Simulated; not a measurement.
# Vibrational modes of KMgH₃

KMgH₃, cubic, space group Pm3̄m (No. 221), with a = 3.918 Å. The arrows show how the atoms move in three of the vibrations at the zone centre; half a period later all arrows turn round. Modes computed with LDA by linear response (a plane-wave cutoff of 420 eV and 6 × 6 × 6 k-points).

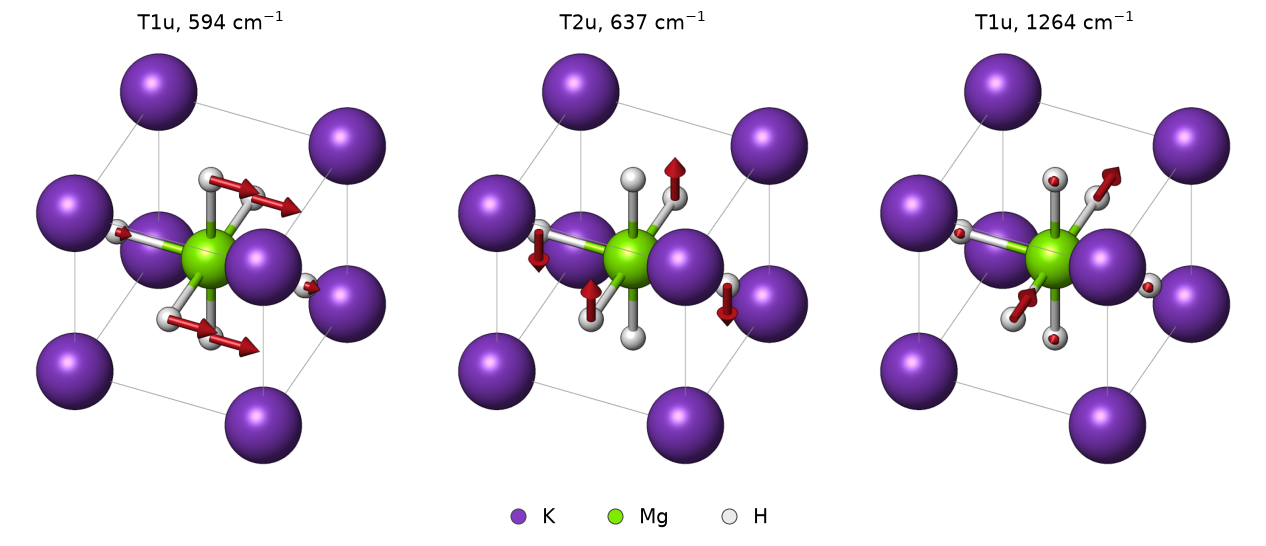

The T1u mode at 594 cm⁻¹ is threefold, so the motion can also point elsewhere; in it H has 94 % of the kinetic energy. It absorbs infrared light. The T2u mode at 637 cm⁻¹ is threefold, so the motion can also point elsewhere; in it the K atom and the Mg atom stay at rest and the H atoms move. The T1u mode at 1264 cm⁻¹ is threefold, so the motion can also point elsewhere; in it H has 99 % of the kinetic energy. It absorbs infrared light. The electric field that a polar vibration sets up near the zone centre splits off a longitudinal mode at a higher frequency, which isn't drawn here.

Measured cost: 51 s on 4 threads of Intel Xeon Platinum 8488C (Sapphire Rapids), shared host (DFPT phonons and Raman tensors, LDA, KMgH3, 5 atoms, k-mesh 6×6×6, cutoff 420 eV).
